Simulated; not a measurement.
# Er (hcp): relaxation for a chemical potential

Wanted: Er (hcp) at rest, in the settings of the defect cells.

Program: an electronic-structure code. Level of theory: plane-wave PAW DFT, PBEsol; relaxation of a reference phase for chemical potentials; PAW set soft_1. Results are calculated unless marked as measured.

In doubt: a part-filled 4f shell, where there is one, can sit in one of many states, so energies may not be the lowest and differences between runs may mislead; derivatives with an open 4f shell can jump between states, which bears on forces and vibrations.

**1. The structure**

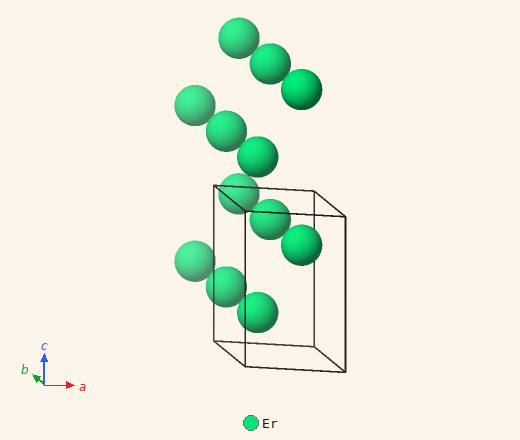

The starting structure, seen slightly off an axis (erbium green). 1×3×2 cells are drawn.

Coordinates:

```cif
data_structure
_symmetry_space_group_name_H-M 'P6_3/mmc'
_symmetry_Int_Tables_number 194
_cell_length_a 3.5588
_cell_length_b 3.5588
_cell_length_c 5.5874
_cell_angle_alpha 90.000
_cell_angle_beta 90.000
_cell_angle_gamma 120.000
_cell_volume 61.28
loop_
_atom_site_label
_atom_site_type_symbol
_atom_site_symmetry_multiplicity
_atom_site_Wyckoff_symbol
_atom_site_fract_x
_atom_site_fract_y
_atom_site_fract_z
_atom_site_occupancy
Er1 Er 2 c 0.33333 0.66667 0.25000 1
```

**2. Reference phase**

Cell and atoms are relaxed together, until forces and stress fall under their thresholds.

Input file Er.pbesol/input.yaml:

```yaml
crystal:
  lattice:
    - [3.5588, 0.0, 0.0]
    - [-1.7794, 3.082011207, 0.0]
    - [0.0, 0.0, 5.5874]
  atoms:
    - { symbol: Er, position: [0.3333333333, 0.6666666667, 0.25], spin: 3.0 }
    - { symbol: Er, position: [0.6666666667, 0.3333333333, 0.75], spin: 3.0 }
magnetization:
  spin_polarized: true
basis:
  ecutwfc: 420
  xc_grid: 2
hamiltonian:
  xc: pbesol
  pseudopotentials: { kind: paw, paw: { folder: soft_1 }, xc_functional: pbe }
kpoints:
  mp_grid: { grid: [12, 12, 7] }
scf:
  occupations: { method: fermi_dirac, width: 0.05 }
  max_iter: 150
output:
  forces: true
  stress: true
relax:
  f_tol: 0.01
  max_steps: 60
  cell: {}
checkpoint:
  write: "../Er.pbesol.run"
  compress: false
  write_wavefunctions: false
  write_every: 100000
```

The run is started by

```sh
$ dft run input.yaml --threads 4 --pin off --max-ram 13189MiB --backend cpu --events-out ev --progress --plain --runs-dir out
```

Numbers of over 12 decimals in the logs are rounded to 6 here.

The log of the run:

```text
[... repeated set-up lines and file paths are left out, and long positions are rounded to six places ...]
Warning: where an SCF of this run starts from atoms to list the orders of its open shells, Er (sites 0, 1, from 0) starts with 2.48 μB on its 4f shell and 0.48 μB on its 5d shell, in the place of the 3.00 μB that the deck gives it: its open shells can hold no [...]
Engine: dft, aarch64-unknown-linux-gnu
Pseudopotentials: kind: paw
Pseudopotential: Er, paw, valence charge 22, recommended cutoff 420 eV (normal), soft_1/Er.paw
Functional definition: PBEsol
  exchange = pbesol_x
  correlation = pbesol_c
Crystal: 2 atoms, lattice volume = 61.284 Å³
Basis set: ecut = 420 eV, 1177 PW (Γ), exchange–correlation on 48×48×80 points (8 copies of the dense FFT grid, shifted against one another)
Bands: 30, of which v1, the nominal top of the filled ones, is band 22 counted from 1 (21 counted from 0)
Symmetry: 24 space group operations
Space group: P63/mmc (ITA 194), of the structure as read, at distance tolerance 3.9e-5 Å
Magnetic group: BNS 194.263 (UNI 1493), of the structure as read, at distance tolerance 3.9e-5 Å
k-points: 76 of 1008
Non-local potential: Er, projectors of the file, l = 0: 3, l = 1: 2, l = 2: 2, l = 3: 3
PAW form: soft (Blöchl's): semilocal exchange-correlation on the pseudo side does not see the compensation charge
PAW frozen core: Er, regenerated for the run's functional, and the local potential with it (the file was generated under x = pbe(κ = 0.804, μ = 0.219515), c = pbe(β = 0.066725))
PAW one-centre angular grid: Er, 590 points (default); XC on 64 Gauss nodes
Initial density: superposition of atomic densities (chi_scale 0.1, normalization cell)
Starting moments: Σ|m| = 6 μB on 2 of 2 sites
Initial wavefunctions: pseudopotential atomic-orbital guess
Functional: x = pbesol(κ = 0.804, μ = 0.123457), c = pbesol(β = 0.046)
iter 1 solved again at ethr=9.34e-4 eV; its pass at ethr=3.10e-3 eV (dr2=4.11e-1 eV) is discarded
SCF iter   1: F=—  HF=-23947.722368 eV  |F-HF|=—  |Δ(HF+E_count)|=         —  Δρ=1.68e-2 (↑1.68e-2 ↓1.52e-2)  dr2=4.05e-1  dr2_m=3.00e-2  M=5.166 μB ∫|m|=5.166 μB  β_m=0.30  ethr=9.34e-4  ⟨swp⟩=1.7  Hψ=27875  notcnv=0
Mixer restart at iter 1: flushing history
preconditioner: auto → Kerker (q_TF=auto, 2.582 Å⁻¹)  [metal: Δε(μ)=0.002 eV  Ē_g=9.265 eV  σ=0.050 eV  W_gap=0.01  n_scr=22 (ndim 8)  ℏωp=30.0 eV  f_vac=0.000  D(μ)=42.57/eV (n_scr^D=1458)]
spin=Collinear: Kerker preconditioning applied to the charge; magnetization (m = ρ↑ − ρ↓) channel mixes plain (no charge-response kernel on spin).
SCF iter   2: F=—  HF=-23947.706359 eV  |F-HF|=—  |Δ(HF+E_count)|=   1.60e-2  Δρ=9.60e-3 (↑9.60e-3 ↓8.30e-3)  dr2=1.12e-1  dr2_m=1.97e-2  M=5.079 μB ∫|m|=5.079 μB  β_m=0.41  ethr=9.21e-4  ⟨swp⟩=3.1  Hψ=8763  notcnv=0
SCF iter   3: F=—  HF=-23948.629985 eV  |F-HF|=—  |Δ(HF+E_count)|=         —  Δρ=1.89e-2 (↑4.94e-3 ↓1.89e-2)  dr2=8.69e-2  dr2_m=4.89e-2  M=5.154 μB ∫|m|=5.158 μB  β_m=1.00  ethr=2.54e-4  ⟨swp⟩=3.3  Hψ=9659  notcnv=0  defer=41
Mixer restart at iter 3: flushing history
SCF iter   4: F=—  HF=-23948.055436 eV  |F-HF|=—  |Δ(HF+E_count)|=   5.75e-1  Δρ=2.70e-3 (↑2.70e-3 ↓2.02e-3)  dr2=7.17e-3  dr2_m=1.12e-3  M=5.083 μB ∫|m|=5.091 μB  β_m=0.41  ethr=1.14e-4  ⟨swp⟩=4.1  Hψ=11927  notcnv=0  defer=41
SCF iter   5: F=—  HF=-23948.051800 eV  |F-HF|=—  |Δ(HF+E_count)|=   3.64e-3  Δρ=2.47e-3 (↑1.25e-3 ↓2.47e-3)  dr2=7.78e-3  dr2_m=8.19e-4  M=5.069 μB ∫|m|=5.078 μB  β_m=0.42  ethr=1.63e-5  ⟨swp⟩=3.2  Hψ=12428  notcnv=0  defer=32
SCF iter   6: F=—  HF=-23948.051612 eV  |F-HF|=—  |Δ(HF+E_count)|=   1.88e-4  Δρ=1.30e-3 (↑1.25e-3 ↓1.30e-3)  dr2=3.06e-3  dr2_m=3.50e-4  M=5.053 μB ∫|m|=5.063 μB  β_m=0.66  ethr=1.63e-5  ⟨swp⟩=2.0  Hψ=7133  notcnv=0  defer=32
SCF iter   7: F=—  HF=-23948.052059 eV  |F-HF|=—  |Δ(HF+E_count)|=   4.47e-4  Δρ=6.15e-4 (↑6.15e-4 ↓6.03e-4)  dr2=4.84e-4  dr2_m=4.94e-5  M=5.008 μB ∫|m|=5.021 μB  β_m=0.83  ethr=6.96e-6  ⟨swp⟩=2.3  Hψ=8309  notcnv=0  defer=32
SCF iter   8: F=—  HF=-23948.052807 eV  |F-HF|=—  |Δ(HF+E_count)|=   7.48e-4  Δρ=2.90e-4 (↑2.80e-4 ↓2.90e-4)  dr2=3.69e-5  dr2_m=3.05e-5  M=4.965 μB ∫|m|=4.982 μB  β_m=0.78  ethr=1.10e-6  ⟨swp⟩=2.7  Hψ=9991  notcnv=0  defer=32
SCF iter   9: F=—  HF=-23948.052993 eV  |F-HF|=—  |Δ(HF+E_count)|=   1.86e-4  Δρ=2.07e-4 (↑2.07e-4 ↓1.45e-4)  dr2=1.82e-5  dr2_m=1.16e-5  M=4.946 μB ∫|m|=4.965 μB  β_m=0.89  ethr=8.38e-8  ⟨swp⟩=3.3  Hψ=11093  notcnv=0  defer=32
SCF iter  10: F=—  HF=-23948.053060 eV  |F-HF|=—  |Δ(HF+E_count)|=   6.65e-5  Δρ=7.64e-5 (↑5.77e-5 ↓7.64e-5)  dr2=2.84e-6  dr2_m=1.79e-6  M=4.931 μB ∫|m|=4.953 μB  β_m=0.94  ethr=4.14e-8  ⟨swp⟩=3.1  Hψ=10170  notcnv=0  defer=32
SCF iter  11: F=—  HF=-23949.386816 eV  |F-HF|=—  |Δ(HF+E_count)|=         —  Δρ=2.17e-2 (↑6.65e-4 ↓2.17e-2)  dr2=3.09e-2  dr2_m=6.60e-2  M=4.980 μB ∫|m|=4.994 μB  β_m=1.00  ethr=6.45e-9  ⟨swp⟩=3.3  Hψ=11567  notcnv=0  defer=32
Mixer restart at iter 11: flushing history
SCF iter  12: F=—  HF=-23948.053918 eV  |F-HF|=—  |Δ(HF+E_count)|=    1.33e0  Δρ=1.58e-3 (↑1.32e-3 ↓1.58e-3)  dr2=1.75e-3  dr2_m=2.04e-4  M=5.012 μB ∫|m|=5.021 μB  β_m=0.94  ethr=1.14e-4  ⟨swp⟩=3.2  Hψ=10528  notcnv=0  defer=33
SCF iter  13: F=—  HF=-23948.058499 eV  |F-HF|=—  |Δ(HF+E_count)|=   4.58e-3  Δρ=2.21e-3 (↑1.76e-3 ↓2.21e-3)  dr2=6.35e-3  dr2_m=9.23e-5  M=5.042 μB ∫|m|=5.051 μB  β_m=0.94  ethr=3.99e-6  ⟨swp⟩=3.1  Hψ=13975  notcnv=0  defer=31
SCF iter  14: F=—  HF=-23948.053538 eV  |F-HF|=—  |Δ(HF+E_count)|=   4.96e-3  Δρ=4.17e-4 (↑2.48e-4 ↓4.17e-4)  dr2=5.93e-5  dr2_m=3.83e-5  M=5.044 μB ∫|m|=5.053 μB  β_m=0.89  ethr=3.99e-6  ⟨swp⟩=3.0  Hψ=11904  notcnv=0  defer=31
SCF iter  15: F=—  HF=-23948.053652 eV  |F-HF|=—  |Δ(HF+E_count)|=   1.14e-4  Δρ=1.94e-4 (↑1.75e-4 ↓1.94e-4)  dr2=9.27e-6  dr2_m=1.55e-5  M=5.057 μB ∫|m|=5.065 μB  β_m=0.94  ethr=1.35e-7  ⟨swp⟩=3.2  Hψ=11341  notcnv=0  defer=30
SCF iter  16: F=—  HF=-23948.053748 eV  |F-HF|=—  |Δ(HF+E_count)|=   9.54e-5  Δρ=1.25e-4 (↑1.03e-4 ↓1.25e-4)  dr2=6.42e-6  dr2_m=5.44e-6  M=5.071 μB ∫|m|=5.079 μB  β_m=0.97  ethr=2.11e-8  ⟨swp⟩=3.3  Hψ=10654  notcnv=0  defer=30
SCF iter  17: F=—  HF=-23948.053796 eV  |F-HF|=—  |Δ(HF+E_count)|=         —  Δρ=6.38e-5 (↑2.24e-5 ↓6.38e-5)  dr2=2.70e-6  dr2_m=6.33e-7  M=5.087 μB ∫|m|=5.094 μB  ethr=1.46e-8  ⟨swp⟩=3.3  Hψ=11234  notcnv=0  defer=30
Mixer restart at iter 17: flushing history
[...]
SCF iter  31: F=—  HF=-23948.003856 eV  |F-HF|=—  |Δ(HF+E_count)|=   5.53e-3  Δρ=1.18e-3 (↑6.82e-4 ↓1.18e-3)  dr2=6.05e-4  dr2_m=1.58e-4  M=4.872 μB ∫|m|=4.904 μB  β_m=0.66  ethr=1.20e-5  ⟨swp⟩=3.1  Hψ=11899  notcnv=0  defer=34
SCF iter  32: F=—  HF=-23948.004159 eV  |F-HF|=—  |Δ(HF+E_count)|=         —  Δρ=2.54e-4 (↑8.74e-5 ↓2.54e-4)  dr2=3.22e-5  dr2_m=9.55e-6  M=4.869 μB ∫|m|=4.902 μB  ethr=1.37e-6  ⟨swp⟩=2.3  Hψ=8945  notcnv=0  defer=34
Mixer restart at iter 32: flushing history
SCF iter  33: F=—  HF=-23948.053086 eV  |F-HF|=—  |Δ(HF+E_count)|=         —  Δρ=1.06e-5 (↑9.44e-6 ↓1.06e-5)  dr2=3.25e-8  dr2_m=5.01e-8  M=4.918 μB ∫|m|=4.945 μB  β_m=0.66  ethr=1.95e-10  ⟨swp⟩=9.7  Hψ=19719  notcnv=0  defer=30
SCF iter  34: F=—  HF=-23948.053086 eV  |F-HF|=—  |Δ(HF+E_count)|=   1.63e-7  Δρ=8.30e-6 (↑7.55e-6 ↓8.30e-6)  dr2=2.16e-8  dr2_m=3.09e-8  M=4.917 μB ∫|m|=4.945 μB  β_m=0.83  ethr=7.39e-11  ⟨swp⟩=2.5  Hψ=9820  notcnv=0  defer=30
SCF iter  35: F=—  HF=-23948.053086 eV  |F-HF|=—  |Δ(HF+E_count)|=   2.92e-7  Δρ=6.20e-6 (↑5.52e-6 ↓6.20e-6)  dr2=3.51e-8  dr2_m=6.85e-9  M=4.916 μB ∫|m|=4.944 μB  β_m=0.59  ethr=4.92e-11  ⟨swp⟩=3.4  Hψ=11966  notcnv=0  defer=30  recentre
SCF iter  36: F=—  HF=-23948.053086 eV  |F-HF|=—  |Δ(HF+E_count)|=  5.71e-10  Δρ=2.65e-6 (↑2.65e-6 ↓2.54e-6)  dr2=5.36e-10  dr2_m=3.56e-9  M=4.916 μB ∫|m|=4.944 μB  β_m=0.79  ethr=4.92e-11  ⟨swp⟩=3.2  Hψ=10602  notcnv=0  defer=30
SCF iter  37: F=-23948.053086 eV  HF=-23948.053086 eV  |F-HF|=4.96e-8  |Δ(HF+E_count)|=   4.29e-8  Δρ=9.41e-6 (↑5.58e-7 ↓9.41e-6)  dr2=4.11e-8  dr2_m=1.26e-8  M=4.915 μB ∫|m|=4.944 μB  ethr=1.22e-12  ⟨swp⟩=2.5  Hψ=22580  notcnv=0
SCF 1 converged in 37 iterations: F = -23948.053086 eV  dr2 = 4.11e-8
  greatest PAW one-centre occupation: 1.000 electrons in one spin orbital (limit 2), on the Er atom at site 1 (counted from 0), in its partial waves of l = 0
relax step   1: F+E_penalty+E_count = -23948.05308632 eV  Δ(F+E_penalty+E_count) = +0.000e0 eV  max|allowed force component| = 1.850e-17 eV/Å  Δτ_max = 0.0000 Å  P = +0.677 GPa  Ω = 61.284 Å³  (37 SCF iters, dr2 threshold 1.00e-7 eV, accepted)
[... the SCF cycles and remarks between the steps are left out from here to the last step ...]
relax step   2: F+E_penalty+E_count = -23948.05719290 eV  Δ(F+E_penalty+E_count) = -4.107e-3 eV  max|allowed force component| = 2.776e-17 eV/Å  Δτ_max = 0.0000 Å  P = +0.262 GPa  Ω = 62.323 Å³  energy of the carried Pulay correction = -1.263e-4 eV  (9 SCF iters, dr2 threshold 2.00e-7 eV, accepted)
relax step   3: F+E_penalty+E_count = -23948.05796496 eV  Δ(F+E_penalty+E_count) = -7.721e-4 eV  max|allowed force component| = 1.850e-17 eV/Å  Δτ_max = 0.0000 Å  P = +0.007 GPa  Ω = 63.000 Å³  energy of the carried Pulay correction = -2.070e-4 eV  (9 SCF iters, dr2 threshold 2.00e-7 eV, accepted)
Initial wavefunctions: pseudopotential atomic-orbital guess (no wavefunctions were taken with the density)
iter 1 solved again at ethr=7.72e-9 eV; its pass at ethr=3.10e-3 eV (dr2=3.40e-6 eV) is discarded
SCF iter   1: F=—  HF=-23948.058182 eV  |F-HF|=—  |Δ(HF+E_count)|=         —  Δρ=2.30e-5 (↑1.72e-5 ↓2.30e-5)  dr2=1.84e-7  dr2_m=7.53e-8  M=4.917 μB ∫|m|=4.939 μB  β_m=0.65  ethr=7.72e-9  ⟨swp⟩=6.7  Hψ=45844  notcnv=0
SCF iter   2: F=—  HF=-23948.058183 eV  |F-HF|=—  |Δ(HF+E_count)|=   9.57e-7  Δρ=2.02e-5 (↑1.16e-5 ↓2.02e-5)  dr2=3.99e-7  dr2_m=2.17e-8  M=4.917 μB ∫|m|=4.939 μB  β_m=0.57  ethr=4.18e-10  ⟨swp⟩=3.3  Hψ=11214  notcnv=0
SCF iter   3: F=—  HF=-23948.058183 eV  |F-HF|=—  |Δ(HF+E_count)|=   1.62e-7  Δρ=4.15e-6 (↑4.15e-6 ↓3.09e-6)  dr2=3.02e-9  dr2_m=3.28e-9  M=4.917 μB ∫|m|=4.939 μB  β_m=0.51  ethr=4.18e-10  ⟨swp⟩=3.1  Hψ=10127  notcnv=0
SCF iter   4: F=—  HF=-23948.058183 eV  |F-HF|=—  |Δ(HF+E_count)|=   7.43e-8  Δρ=3.32e-6 (↑1.68e-6 ↓3.32e-6)  dr2=1.10e-8  dr2_m=1.24e-9  M=4.917 μB ∫|m|=4.939 μB  β_m=0.76  ethr=6.86e-12  ⟨swp⟩=4.1  Hψ=13702  notcnv=0
SCF iter   5: F=—  HF=-23948.058183 eV  |F-HF|=—  |Δ(HF+E_count)|=   1.73e-8  Δρ=8.91e-7 (↑4.90e-7 ↓8.91e-7)  dr2=4.79e-10  dr2_m=5.84e-11  M=4.917 μB ∫|m|=4.939 μB  β_m=0.82  ethr=6.86e-12  ⟨swp⟩=3.2  Hψ=10405  notcnv=0
SCF iter   6: F=—  HF=-23948.058183 eV  |F-HF|=—  |Δ(HF+E_count)|=   4.56e-8  Δρ=5.92e-7 (↑2.05e-7 ↓5.92e-7)  dr2=1.13e-10  dr2_m=5.65e-11  M=4.917 μB ∫|m|=4.939 μB  β_m=0.91  ethr=1.09e-12  ⟨swp⟩=2.4  Hψ=9365  notcnv=0
SCF iter   7: F=—  HF=-23948.058183 eV  |F-HF|=—  |Δ(HF+E_count)|=  7.71e-10  Δρ=3.90e-7 (↑1.15e-7 ↓3.90e-7)  dr2=6.84e-11  dr2_m=2.56e-11  M=4.917 μB ∫|m|=4.939 μB  β_m=0.96  ethr=1.00e-12  ⟨swp⟩=2.7  Hψ=9837  notcnv=0
SCF iter   8: F=—  HF=-23948.058183 eV  |F-HF|=—  |Δ(HF+E_count)|=  2.69e-10  Δρ=7.70e-8 (↑5.99e-8 ↓7.70e-8)  dr2=4.03e-12  dr2_m=1.67e-12  M=4.917 μB ∫|m|=4.939 μB  β_m=0.98  ethr=1.00e-12  ⟨swp⟩=2.7  Hψ=10096  notcnv=0
SCF iter   9: F=-23948.058183 eV  HF=-23948.058183 eV  |F-HF|=7.28e-12  |Δ(HF+E_count)|=  2.18e-11  Δρ=1.47e-7 (↑1.72e-8 ↓1.47e-7)  dr2=8.92e-12  dr2_m=3.46e-12  M=4.917 μB ∫|m|=4.939 μB  ethr=1.00e-12  ⟨swp⟩=7.8  Hψ=31086  notcnv=0
SCF 4 converged in 9 iterations: F = -23948.058183 eV  dr2 = 8.92e-12
relax step   4: F+E_penalty+E_count = -23948.05818301 eV  Δ(F+E_penalty+E_count) = -2.181e-4 eV  max|allowed force component| = 9.252e-18 eV/Å  Δτ_max = 0.0000 Å  P = +0.008 GPa  Ω = 63.000 Å³  stress off target by 2.07e-2 GPa  SCF on the basis re-selected at this cell (its energy is not comparable with the rows above)  (9 SCF iters)
basis re-selected at this cell: Δ(F+E_penalty+E_count) = -2.181e-4 eV, ΔP = +0.001 GPa vs the last step (what re-selecting the basis moved, of the pressure what is left beyond the Pulay correction that the steps carried, after the strain that the cell walked [...]
SCF converged after 9 iterations
Magnetization: 4.9170 μB (24.4585 up, 19.5415 down)
Absolute magnetization: 4.9319 μB (∫|ρ↑−ρ↓|, with the PAW one-centre terms)
Spin contamination: 0.0975 ħ² per cell (⟨S²⟩ above its minimum at these occupations)
Per-site moments (μB) at R_I (Å): [(2.449870, 1.450933), (2.449870, 1.450933)]
Free energy (F): -23948.058183 eV
Harris-Foulkes:  -23948.058183 eV  (|F-HF|=7.28e-12)
Internal energy: -23947.901890 eV  (E = F + TS)
E sigma→0 (E₀):  -23947.980037 eV
Entropy (-TS):   -0.156293 eV (-78.146 meV/atom)
Fermi energy:    12.097283 eV
--- Per-component energies (eV) ---
  E_band       = 19.026362
  E_kinetic    = 671.264746
  E_local      = -9742.243623  (includes V_loc(G=0)·N_el)
  E_nonlocal   = 2015.874438
  E_hartree    = 4110.863048
  E_xc         = -326.522063
  E_vxc        = -379.230716  (∫ρ·V_xc dr)
  E_paw        = -14306.077161  (= ΣΔE_a)
  E_vpaw       = -768.364154  (= ΣTr[D̂ρ^β])
  E_aug_tail   = -0.000043  (compensation charges beyond the density's cutoff)
  E_ewald      = -6373.001036
  E_core_change = 1.939805  (= ΣΔE_core)
  E_smearing   = -0.156293  (= −TS)
  E_closure    = 0.000000  (closes the sum)
  Σ components = -23948.058183   (vs F -23948.058183, Δ=0.00e0)
--- Forces (eV/Å), atoms counted from 1 ---
  atom   1  Er     0.00000000    -0.00000000     0.00000000
  atom   2  Er    -0.00000000     0.00000000     0.00000000
  max |Σ_I F_I| component: 4.63e-18 eV/Å
--- Stress (GPa, compression-positive) ---
        0.002232      -0.000000       0.000000
        0.000000       0.002232       0.000000
        0.000000       0.000000       0.020693
  P = ⅓ Tr σ = 0.0084 GPa (0.084 kbar)
--- Relaxed structure (3 steps of the walk, 3 accepted, 1 SCFs on fresh bases) ---
  F+E_penalty+E_count = -23948.05818301 eV   max|allowed force component| = 9.252e-18 eV/Å   (the final SCF, on the basis selected at the relaxed cell)
  cell:  # Å, volume = 63.0003 Å³
    - [3.573137, 0.0, 0.0]
    - [-1.786568, 3.094427, 0.0]
    - [0.0, 0.0, 5.697868]
  atoms:
    - { symbol: Er, position: [0.333333, 0.666667, 0.250000] }
    - { symbol: Er, position: [0.666667, 0.333333, 0.750000] }
```

The job ended after 43 s (4 threads of Arm Neoverse V1, shared host; peak memory 0.58 GiB).

Relaxation path:

```tsv
step	energy less that of the first step (eV)	largest force component (eV/Å)	pressure (GPa)	volume (Å³)
1	0.0000	0.0000	0.68	61.28
2	-0.0041	0.0000	0.26	62.32
3	-0.0049	0.0000	0.01	63.00
4*	-0.0051	0.0000	0.01	63.00
```

Relaxation steps marked * repeat the geometry before them on a plane-wave basis chosen anew for their cell, so energy and pressure can jump there.

Forces are held to the 24 operations that the run works with; a distortion that breaks them can't arise in this run.

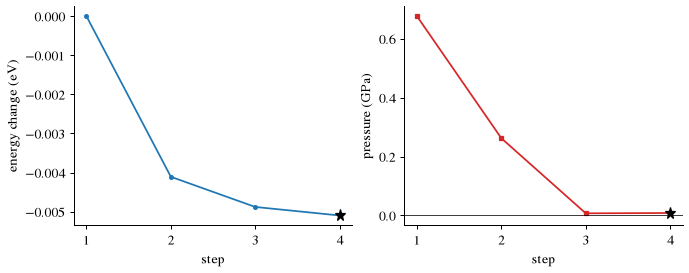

Energy and pressure along the relaxation. Stars mark steps on a basis chosen anew.

```tsv
conventional cell, symmetrised	before	after	change
a (Å)	3.559	3.573	+0.4 %
b (Å)	3.559	3.573	+0.4 %
c (Å)	5.587	5.698	+2.0 %
volume (Å³/atom)	30.64	31.50	+2.8 %
```

The relaxed structure:

```cif
data_structure
_symmetry_space_group_name_H-M 'P 1'
_symmetry_Int_Tables_number 1
_cell_length_a 3.5731
_cell_length_b 3.5731
_cell_length_c 5.6979
_cell_angle_alpha 90.000
_cell_angle_beta 90.000
_cell_angle_gamma 120.000
_cell_volume 63.00
loop_
_atom_site_label
_atom_site_type_symbol
_atom_site_fract_x
_atom_site_fract_y
_atom_site_fract_z
_atom_site_occupancy
Er1 Er 0.33333 0.66667 0.25000 1
Er2 Er 0.66667 0.33333 0.75000 1
```

This step gave:

- total moment: 4.917 μB
- integral of the absolute spin density: 4.932 μB
- site moments: 2.450, 2.450 μB
- spin contamination: 0.09755
- energy per atom on the program's zero: -11973.9900 eV

Site moment by atom:

```tsv
atom	site moment (μB)
Er1	2.45
Er2	2.45
```

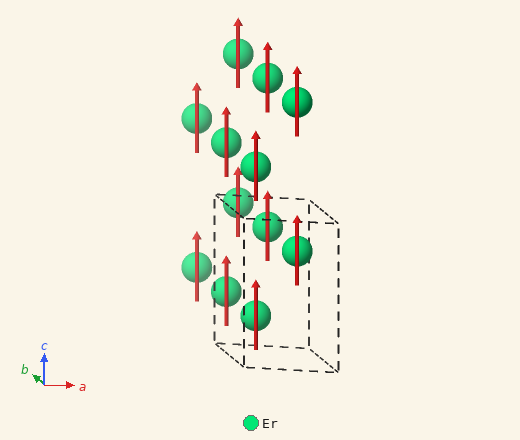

Site moment as arrows, the longest 2.45 μB. Up and down stand for the sign. Arrows give size and sign along the axis of quantisation, drawn up and down the page. 1×3×2 cells are drawn.

The relaxation ends with a pressure of 0.01 GPa.

**3. Summary of results**

```
volume per atom, start and end   : 30.64 and 31.50 Å³
cell vectors at the end, lengths : 3.573, 3.573, 5.698 Å
total moment per atom            : 2.46 μB
```

The cell grew by 2.8 % in volume. The energy per atom is on the program's own zero and has a meaning only in differences between runs alike. One magnetic start was tried, so a lower magnetic order may exist. Open 4f shells are treated poorly by a semilocal functional without U.

[Logs are printed without paths, hosts, clocks, repeated set-up lines and the standing remarks that a program may print on its own settings, such as how far it seeks lower states.]

[Elemental Th, Pa, Ac and Ra were run at their measured lattice, without relaxation.]

[Hosts, paths, dates, database ids (printed as entryN), source tags and the programs' standing remarks are cut or masked in the printed files.]
